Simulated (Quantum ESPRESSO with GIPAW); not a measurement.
# Chemical-shift anisotropy of ¹³C in CH₄O

CH₄O in the orthorhombic space group P2₁2₁2₁. GIPAW with PBEsol, as programmed for Quantum ESPRESSO, gave the shielding tensors, after the atoms had been relaxed in the given cell. The plot shows what the C site would give in a powder that doesn't spin, from the shielding tensor alone; couplings to other nuclei are left out, and 1.5 ppm of broadening is added. No reference line is used, so all values count from the isotropic shift.

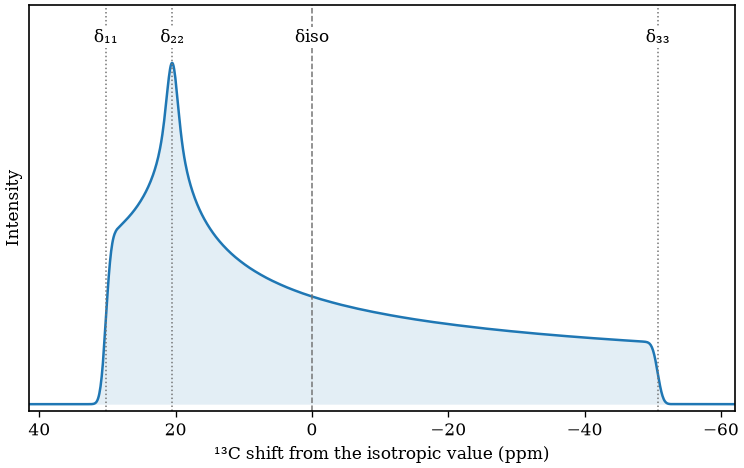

Each C atom has one O and three H at 1.10 to 1.43 Å. The pattern's two ends give δ₁₁ = 30.2 ppm and δ₃₃ = −50.7 ppm, its peak δ₂₂ = 20.5 ppm. The span is 80.9 ppm. Fast spinning at the magic angle would gather all this into one line at zero, the mean of the three.

Unless a measurement is named, the values are calculated.

Wall times in the study that this comes from, which may hold more runs than are used here (PBEsol, H4CO, 24 atoms, k-mesh 3×3×2, cutoff 55 Ry), all on 4 MPI ranks of Arm Neoverse V1, shared host:

| program | run | wall time |
| --- | --- | --- |
| Quantum ESPRESSO's pw.x | SCF | 33 s |
| Quantum ESPRESSO's gipaw.x | NMR shieldings | 2.8 min |

Each time is that of one step. Some steps read the files of earlier runs, which need not all be listed here.

[This study's Quantum ESPRESSO runs used a patched development version (8.0dev).]
